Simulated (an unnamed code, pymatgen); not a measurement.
# The cell of Cs₃Bi₂Br₉ by four functionals, against the measured one

Cs₃Bi₂Br₉ in the trigonal space group P3̄m1, with a = 7.972 Å and c = 9.867 Å, as measured (Acta Crystallographica B 33, 2961 (1977)). The cell and the atoms were relaxed at zero pressure with four functionals in the unnamed code.

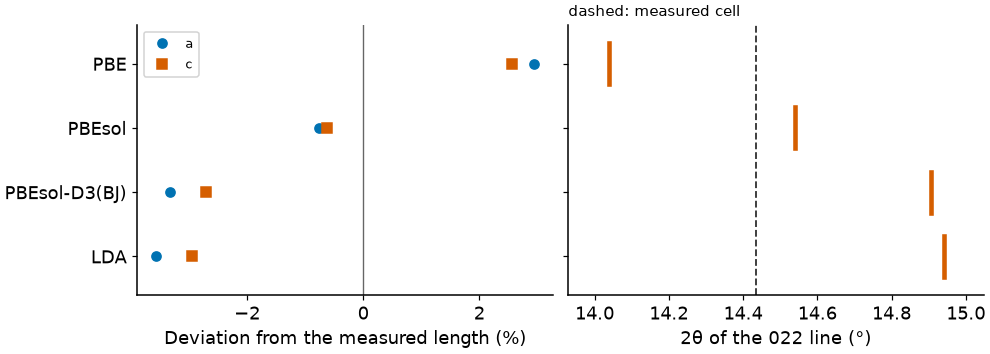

PBEsol comes closest to the measured volume (−2.1 %); LDA gives the smallest cell (−9.7 %) and PBE the largest (+8.7 %). LDA, PBEsol and PBE follow in their usual order: LDA binds most strongly, PBE least. The dispersion correction in PBEsol-D3(BJ) makes the cell's volume 7.1 % smaller than with PBEsol alone. In a powder pattern that matters: with Mo Kα radiation (0.7107 Å) the (022) line stands at 14.44° for the measured cell and between 14.04° and 14.94° for the computed ones. The computed cells leave out thermal expansion and zero-point motion, which usually make a real cell slightly larger; the temperature of the measurement isn't recorded.

| functional | a (Å) | c (Å) | volume (%) |
| --- | --- | --- | --- |
| measured | 7.972 | 9.867 |  |
| LDA | 7.688 | 9.576 | −9.7 |
| PBEsol-D3(BJ) | 7.706 | 9.599 | −9.1 |
| PBEsol | 7.912 | 9.805 | −2.1 |
| PBE | 8.207 | 10.121 | +8.7 |

Wall times of the underlying runs (Cs3Bi2Br9), all on 4 threads of Arm Neoverse V1, shared host:

| program | run | level | atoms | k-mesh | cutoff | wall time |
| --- | --- | --- | --- | --- | --- | --- |
| pymatgen | X-ray powder pattern | – | – | – | – | 2.2 s |
| unnamed code | cell relaxation | PBEsol | 14 | 4×4×3 | 420 eV | 34 s |
| unnamed code | cell relaxation | PBEsol-D3(BJ) | 14 | 4×4×3 | 420 eV | 32 s |
| unnamed code | cell relaxation | LDA | 14 | 4×4×3 | 420 eV | 31 s |
| unnamed code | cell relaxation | PBE | 14 | 4×4×3 | 420 eV | 38 s |
